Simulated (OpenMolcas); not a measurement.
**V²⁺: multiconfigurational calculation**

- system: V²⁺, among 5 point charges of −2.6 e at 2.09 Å, square pyramid (C4v), axial distortion 0.9, whose field is part of the energies.
- method: state-averaged CASSCF, active space 3 electrons in the shell 3d, basis ANO-RCC-VDZP, DKH2 scalar Hamiltonian, spin-orbit coupling by RASSI with atomic mean-field integrals (OpenMolcas)

### Input
```
&GATEWAY
Coord
1

V 0.0 0.0 0.0
Basis=ANO-RCC-VDZP
Group=NoSym
NoMove
AngMom=0.0 0.0 0.0
AMFI
XField
5 Angstrom 0
2.090000 0.000000 0.000000 -2.600000
0.000000 2.090000 0.000000 -2.600000
-2.090000 0.000000 0.000000 -2.600000
0.000000 -2.090000 0.000000 -2.600000
0.000000 0.000000 1.881000 -2.600000
&SEWARD
&RASSCF
FileOrb=start.orb
Symmetry=1
Spin=4
nActEl=3 0 0
Inactive=9
Ras2=5
CIRoot=10 10 1
SDav=10
CIMx=300
Iter=120 100
PrWF=0.3
OrbListing=Nothing
MaxOrb=0
SupSym
1
10 10 11 12 13 14 23 24 25 26 27
>>> COPY $Project.JobIph JOB001
&RASSCF
FileOrb=start.orb
Symmetry=1
Spin=2
nActEl=3 0 0
Inactive=9
Ras2=5
CIRoot=40 40 1
SDav=40
CIMx=300
Iter=120 100
PrWF=0.3
OrbListing=Nothing
MaxOrb=0
SupSym
1
10 10 11 12 13 14 23 24 25 26 27
>>> COPY $Project.JobIph JOB002
&RASSI
NrOfJobIphs=2 10 40
1 2 3 4 5 6 7 8 9 10
1 2 3 4 5 6 7 8 9 10 11 12 13 14 15 16 17 18 19 20 21 22 23 24 25 26 27
28 29 30 31 32 33 34 35 36 37 38 39 40
IphNames
JOB001
JOB002
EJob
SpinOrbit
DIPRint=1.0
SOCoupling=1000.0
Subsets=2
Property=9
'ANGMOM' 1 'ANGMOM' 2 'ANGMOM' 3 'MLTPL  1' 1 'MLTPL  1' 2 'MLTPL  1' 3
'AMFI' 1 'AMFI' 2 'AMFI' 3
SOProperty=3
'ANGMOM' 1 'ANGMOM' 2 'ANGMOM' 3
```

The file start.orb holds starting orbitals from an earlier step. A driver script formed the levels outside the program, from RASSI's spin-orbit matrix and the active-space energies, averaged over the components of each term or state.

Hardware: 1 thread of Arm Neoverse V1, 24 GiB of memory available, shared host.

Command:
```bash
OMP_NUM_THREADS=1 MOLCAS_MEM=1689 MOLCAS_PROJECT=a pymolcas a.inp > a.log  # once for each step of the input, in one work folder
```

### Log (extracts)
```
--- SEWARD ---
Basis set label: V.ANO-RCC...5S4P2D1F.

      Electronic valence basis set:
      ------------------
      Associated Effective Charge  23.000000 au
      Associated Actual Charge     23.000000 au
      Nuclear Model: Point charge

      Shell  nPrim  nBasis  Cartesian Spherical Contaminant
         s      21       5        X
         p      15       4        X
         d      10       2                 X
         f       6       1                 X
                  Relativistic Douglas-Kroll-Hess integrals:
                    - DKH order of Hamiltonian: 2
                    - DKH order of Properties : 0
                  Atomic mean-field integrals
--- RASSCF ---
Wave function specifications:
      -----------------------------

      Number of closed shell electrons          18
      Number of electrons in active shells       3
      Max number of holes in RAS1 space          0
      Max nr of electrons in RAS3 space          0
      Number of inactive orbitals                9
      Number of active orbitals                  5
      Number of secondary orbitals              20
      Spin quantum number                      1.5
      State symmetry                             1
Orbital specifications:
      -----------------------

      Symmetry species                           1
                                                 a
      Frozen orbitals                            0
      Inactive orbitals                          9
      Active orbitals                            5
      RAS1 orbitals                              0
      RAS2 orbitals                              5
      RAS3 orbitals                              0
      Secondary orbitals                        20
      Deleted orbitals                           0
      Number of basis functions                 34
      Number of CSFs                            10
      Number of root(s) required                10
      Iter CI   SX   CI       RASSCF       Energy    max ROT     max BLB   max BLB  Level Ln srch  Step   QN
          iter iter root      energy       change     param      element    value   shift minimum  type update
 Nr of preliminary CI iterations:   1
        1   1    8    0  -954.10613119    0.00E+00  -2.07E-01*   7  20 1 -1.31E-01*  0.04   0.00    SX    NO
        2   1    8    0  -954.13952698   -3.34E-02*  1.01E-01*   9  22 1  1.10E-01*  0.15   0.00    SX    NO
        3   1    8    0  -954.14593444   -6.41E-03*  6.05E-02    7  20 1 -6.71E-02*  0.05   0.00    SX    NO
        4   1    8    0  -954.14794147   -2.01E-03* -4.65E-02    9  22 1  4.91E-02*  0.11   0.00    SX    NO
        5   1    8    0  -954.14919532   -1.25E-03* -1.80E-02    7  20 1 -3.56E-02*  0.06   0.58    LS   YES
        6   1    7    0  -954.15051390   -1.32E-03* -1.32E-03    8  21 1 -2.86E-03*  0.08   1.08    QN   YES
        7   1    5    0  -954.15052105   -7.15E-06*  4.45E-05    9  16 1 -1.28E-04*  0.08   1.02    QN   YES
        8   1    5    0  -954.15052107   -1.67E-08*  1.25E-05    9  16 1 -2.82E-05   0.08   1.23    QN   YES
        9   1    3    0  -954.15052107   -7.79E-10   3.86E-07    9  22 1  1.66E-06   0.08   1.01    QN   YES
      Convergence after  9 iterations
       10   1    3    0  -954.15052107    9.09E-13   3.86E-07    9  22 1  2.68E-07   0.08   1.01    QN   YES
      Natural orbitals and occupation numbers for root  1
      sym 1:   1.000000   1.000000   0.000000   1.000000   0.000000
      Natural orbitals and occupation numbers for root  2
      sym 1:   0.944563   1.000000   0.944563   0.055437   0.055437
      Natural orbitals and occupation numbers for root  3
      sym 1:   0.944563   0.055437   1.000000   0.944563   0.055437
::    RASSCF root number  1 Total energy:   -954.21737050
::    RASSCF root number  2 Total energy:   -954.18128857
::    RASSCF root number  3 Total energy:   -954.18128857
::    RASSCF root number  4 Total energy:   -954.18100513
::    RASSCF root number  5 Total energy:   -954.16881778
::    RASSCF root number  6 Total energy:   -954.14686307
::    RASSCF root number  7 Total energy:   -954.14686307
::    RASSCF root number  8 Total energy:   -954.09410177
::    RASSCF root number  9 Total energy:   -954.09380611
::    RASSCF root number 10 Total energy:   -954.09380611
--- RASSCF ---
Wave function specifications:
      -----------------------------

      Number of closed shell electrons          18
      Number of electrons in active shells       3
      Max number of holes in RAS1 space          0
      Max nr of electrons in RAS3 space          0
      Number of inactive orbitals                9
      Number of active orbitals                  5
      Number of secondary orbitals              20
      Spin quantum number                      0.5
      State symmetry                             1
Orbital specifications:
      -----------------------

      Symmetry species                           1
                                                 a
      Frozen orbitals                            0
      Inactive orbitals                          9
      Active orbitals                            5
      RAS1 orbitals                              0
      RAS2 orbitals                              5
      RAS3 orbitals                              0
      Secondary orbitals                        20
      Deleted orbitals                           0
      Number of basis functions                 34
      Number of CSFs                            40
      Number of root(s) required                40
      Iter CI   SX   CI       RASSCF       Energy    max ROT     max BLB   max BLB  Level Ln srch  Step   QN
          iter iter root      energy       change     param      element    value   shift minimum  type update
 Nr of preliminary CI iterations:   1
        1   1    4    0  -954.05804988    0.00E+00  -2.82E-02   14  27 1 -1.16E-02*  0.05   0.00    SX    NO
        2   1    7    0  -954.05879002   -7.40E-04* -2.03E-02    9  21 1 -2.44E-02*  0.03   0.00    SX    NO
        3   1    7    0  -954.05892208   -1.32E-04*  1.91E-02    9  21 1  1.70E-02*  0.05   0.00    SX    NO
        4   1    7    0  -954.05901893   -9.69E-05* -1.63E-02    9  21 1 -1.54E-02*  0.03   0.00    SX    NO
        5   1    7    0  -954.05908394   -6.50E-05*  7.37E-03    9  21 1  1.33E-02*  0.04   0.53    LS   YES
        6   1    6    0  -954.05929286   -2.09E-04*  2.63E-04    9  21 1  3.27E-04*  0.04   1.03    QN   YES
        7   1    4    0  -954.05929307   -2.09E-07* -5.58E-06    7  22 1 -1.84E-05   0.04   1.00    QN   YES
        8   1    3    0  -954.05929307   -3.44E-10  -1.04E-06    7  22 1 -3.62E-06   0.04   1.22    QN   YES
      Convergence after  8 iterations
        9   1    3    0  -954.05929307   -1.23E-11  -1.04E-06    7  19 1  1.17E-07   0.04   1.22    QN   YES
      Natural orbitals and occupation numbers for root  1
      sym 1:   0.069066   0.207948   0.002435   1.764068   0.956482
      Natural orbitals and occupation numbers for root  2
      sym 1:   1.764068   0.207948   0.002435   0.956482   0.069066
      Natural orbitals and occupation numbers for root  3
      sym 1:   0.009032   0.893077   0.107469   0.995211   0.995211
::    RASSCF root number  1 Total energy:   -954.15331641
::    RASSCF root number  2 Total energy:   -954.15331641
::    RASSCF root number  3 Total energy:   -954.14951728
::    RASSCF root number  4 Total energy:   -954.14488178
::    RASSCF root number  5 Total energy:   -954.14397214
::    RASSCF root number  6 Total energy:   -954.12853574
::    RASSCF root number  7 Total energy:   -954.12293706
::    RASSCF root number  8 Total energy:   -954.11495194
::    RASSCF root number  9 Total energy:   -954.11325893
::    RASSCF root number 10 Total energy:   -954.11277196
::    RASSCF root number 11 Total energy:   -954.11277196
::    RASSCF root number 12 Total energy:   -954.11083835
::    RASSCF root number 13 Total energy:   -954.11083835
::    RASSCF root number 14 Total energy:   -954.10965407
::    RASSCF root number 15 Total energy:   -954.09264653
::    RASSCF root number 16 Total energy:   -954.09250819
::    RASSCF root number 17 Total energy:   -954.09250819
::    RASSCF root number 18 Total energy:   -954.08259301
::    RASSCF root number 19 Total energy:   -954.07014508
::    RASSCF root number 20 Total energy:   -954.07014508
::    RASSCF root number 21 Total energy:   -954.06885367
::    RASSCF root number 22 Total energy:   -954.06775282
::    RASSCF root number 23 Total energy:   -954.06775282
::    RASSCF root number 24 Total energy:   -954.04612836
::    RASSCF root number 25 Total energy:   -954.04042031
::    RASSCF root number 26 Total energy:   -954.04042031
::    RASSCF root number 27 Total energy:   -954.03961048
::    RASSCF root number 28 Total energy:   -954.03704064
::    RASSCF root number 29 Total energy:   -954.02478303
::    RASSCF root number 30 Total energy:   -954.02236710
--- RASSI ---
SPIN-FREE ENERGIES:
  (Shifted by EMIN (a.u.) =       -954.2173705010)

 SF State       Relative EMIN(au)   Rel lowest level(eV)    D:o, cm**(-1)      L_eff

     1             0.0000000000        0.0000000000              0.0000         3.0
     2             0.0360819293        0.9818393159           7919.0681         2.9
     3             0.0360819293        0.9818393159           7919.0681         2.9
     4             0.0363653756        0.9895522820           7981.2774         3.0
     5             0.0485527256        1.3211869687          10656.0915         2.2
    11             0.0640540867        1.7430004931          14058.2471         3.8
    12             0.0640540867        1.7430004931          14058.2471         3.8
    13             0.0678532259        1.8463803380          14892.0617         3.9
     6             0.0705074264        1.9186048122          15474.5914         3.0
     7             0.0705074264        1.9186048122          15474.5914         3.0
    14             0.0724887173        1.9725184847          15909.4345         3.9
    15             0.0733983632        1.9972712115          16109.0787         4.1
    16             0.0888347598        2.4173169619          19496.9762         3.7
    17             0.0944334412        2.5696648419          20725.7447         4.0
    18             0.1024185658        2.7869511519          22478.2770         4.7
    19             0.1041115757        2.8330202985          22849.8497         3.7
    20             0.1045985391        2.8462712472          22956.7258         3.9
    21             0.1045985391        2.8462712472          22956.7258         3.9
    22             0.1065321479        2.8988874236          23381.1039         4.1
    23             0.1065321479        2.8988874236          23381.1039         4.1
    24             0.1077164352        2.9311135222          23641.0249         4.1
     8             0.1232687281        3.3543129714          27054.3587         2.1
     9             0.1235643939        3.3623584496          27119.2498         1.1
    10             0.1235643939        3.3623584496          27119.2498         1.1
    25             0.1247239760        3.3939122837          27373.7486         2.2
    26             0.1248623094        3.3976765284          27404.1093         3.3
    27             0.1248623094        3.3976765284          27404.1093         3.3
    28             0.1347774936        3.6674824365          29580.2407         3.5
    29             0.1472254247        4.0062078972          32312.2458         4.4
    30             0.1472254247        4.0062078972          32312.2458         4.4
    31             0.1485168339        4.0413489325          32595.6774         3.4
    32             0.1496176770        4.0713043986          32837.2845         4.2
    33             0.1496176770        4.0713043986          32837.2845         4.2
    34             0.1712421459        4.6597361738          37583.3068         3.5
    35             0.1769501944        4.8150600851          38836.0787         3.4
    36             0.1769501944        4.8150600851          38836.0787         3.4
    37             0.1777600161        4.8370964559          39013.8140         3.0
    38             0.1803298606        4.9070254894          39577.8297         4.7
    39             0.1925874719        5.2405720848          42268.0644         3.4
    40             0.1950034039        5.3063129424          42798.3002         3.1
Eigenvalues of complex Hamiltonian:
   -----------------------------------
  (Shifted by EMIN (a.u.) =       -954.2173705010)

 SO State       Relative EMIN(au)   Rel lowest level(eV)    D:o, cm**(-1)     J-value

     1            -0.0000443881        0.0000000000              0.0000         2.6
     2            -0.0000443881        0.0000000000              0.0000         2.6
     3            -0.0000420884        0.0000625790              0.5047         2.8
     4            -0.0000420884        0.0000625790              0.5047         2.8
     5             0.0355660808        0.9690102255           7815.5945         2.3
     6             0.0355660808        0.9690102255           7815.5945         2.3
     7             0.0359055665        0.9782481005           7890.1030         2.6
     8             0.0359055665        0.9782481005           7890.1030         2.6
     9             0.0362139802        0.9866404640           7957.7920         2.6
    10             0.0362139802        0.9866404640           7957.7920         2.6
    11             0.0363120779        0.9893098389           7979.3220         2.8
    12             0.0363120779        0.9893098389           7979.3220         2.8
    13             0.0363559676        0.9905041393           7988.9547         2.6
    14             0.0363559676        0.9905041393           7988.9547         2.6
    15             0.0365048836        0.9945563494           8021.6379         2.3
    16             0.0365048836        0.9945563494           8021.6379         2.3
    17             0.0484954038        1.3208350256          10653.2529         2.5
    18             0.0484954038        1.3208350256          10653.2529         2.5
    19             0.0485348554        1.3219085593          10661.9116         2.8
    20             0.0485348554        1.3219085593          10661.9116         2.8
    21             0.0637082428        1.7347974641          13992.0852         3.7
    22             0.0637082428        1.7347974641          13992.0852         3.7
    23             0.0643430087        1.7520703240          14131.4002         3.7
    24             0.0643430087        1.7520703240          14131.4002         3.7
    25             0.0678927151        1.8486627574          14910.4707         3.2
    26             0.0678927151        1.8486627574          14910.4707         3.2
    27             0.0702661616        1.9132475244          15431.3820         2.6
    28             0.0702661616        1.9132475244          15431.3820         2.6
    29             0.0704268696        1.9176206133          15466.6533         2.9
    30             0.0704268696        1.9176206133          15466.6533         2.9
    31             0.0705532567        1.9210597816          15494.3921         2.9
    32             0.0705532567        1.9210597816          15494.3921         2.9
    33             0.0707060350        1.9252170914          15527.9230         2.6
    34             0.0707060350        1.9252170914          15527.9230         2.6
    35             0.0725044640        1.9741548377          15922.6326         3.5
    36             0.0725044640        1.9741548377          15922.6326         3.5
    37             0.0734453819        1.9997585166          16129.1402         2.8
    38             0.0734453819        1.9997585166          16129.1402         2.8
    39             0.0888636583        2.4193111916          19513.0607         3.3
    40             0.0888636583        2.4193111916          19513.0607         3.3
    41             0.0944906279        2.5724288358          20748.0378         3.1
Weights of the five most important spin-orbit-free states for each spin-orbit state.

 SO State  Total energy (au)           Spin-free states, spin, and weights
 -------------------------------------------------------------------------------------------------------
    1        -0.000044       1 1.5  0.9990    4 1.5  0.0006    3 1.5  0.0001    2 1.5  0.0001   22 0.5  0.0000
    2        -0.000044       1 1.5  0.9990    4 1.5  0.0006    3 1.5  0.0001    2 1.5  0.0001   22 0.5  0.0000
    3        -0.000042       1 1.5  0.9991    2 1.5  0.0004    3 1.5  0.0004    4 1.5  0.0001   16 0.5  0.0000
    4        -0.000042       1 1.5  0.9991    2 1.5  0.0004    3 1.5  0.0004    4 1.5  0.0001   16 0.5  0.0000
    5         0.035566       3 1.5  0.4994    2 1.5  0.4994    1 1.5  0.0003    7 1.5  0.0003    6 1.5  0.0003
    6         0.035566       3 1.5  0.4994    2 1.5  0.4994    1 1.5  0.0003    7 1.5  0.0003    6 1.5  0.0003
    7         0.035906       3 1.5  0.4991    2 1.5  0.4991    5 1.5  0.0009    1 1.5  0.0004    4 1.5  0.0002
    8         0.035906       3 1.5  0.4991    2 1.5  0.4991    5 1.5  0.0009    1 1.5  0.0004    4 1.5  0.0002
    9         0.036214       2 1.5  0.4952    3 1.5  0.4952    4 1.5  0.0073    5 1.5  0.0015    1 1.5  0.0004
   10         0.036214       2 1.5  0.4952    3 1.5  0.4952    4 1.5  0.0073    5 1.5  0.0015    1 1.5  0.0004
   11         0.036312       4 1.5  0.9982   14 0.5  0.0005    6 1.5  0.0004    7 1.5  0.0004    3 1.5  0.0001
   12         0.036312       4 1.5  0.9982   14 0.5  0.0005    6 1.5  0.0004    7 1.5  0.0004    3 1.5  0.0001
```

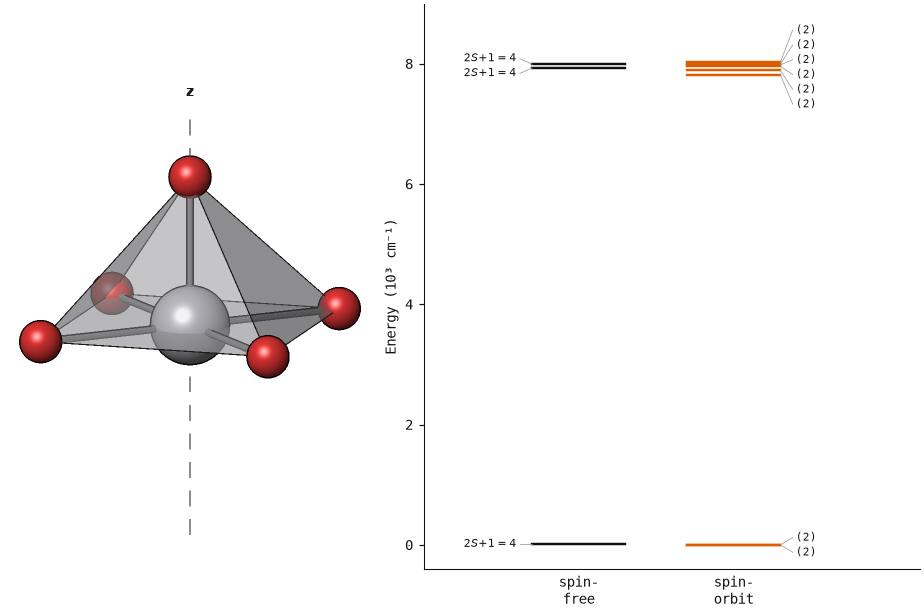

*V²⁺ (3d³) among 5 point charges of −2.6 e at 2.09 Å, arranged as: square pyramid (C4v), axial distortion 0.9, with its levels. Labels give the representation in O, Td, D4 or D3 as the site allows (double group for half-integer spin) where it could be assigned and, in brackets, the degeneracy; spin-free states, where drawn, share the zero of the spin-orbit levels.*

The ground level is a Kramers doublet, 100 % from states of spin multiplicity 4. Its principal g values are 0.00, 0.00 and 5.82, easy-axis. The next level lies at 0.50 cm⁻¹.

### Results in brief

- outcome: converged
- energy of the lowest spin-free term: −954.21737 hartree
- energy of the lowest spin-orbit level: −954.21741 hartree
- largest spread among components of a term: 0.0 cm⁻¹
- wall time: 11 s

### Notes

Without dynamic correlation the splittings between terms come out too large, often by 20 to 50 %. To bear in mind: point charges lack covalency, field too small at true ligand charges.
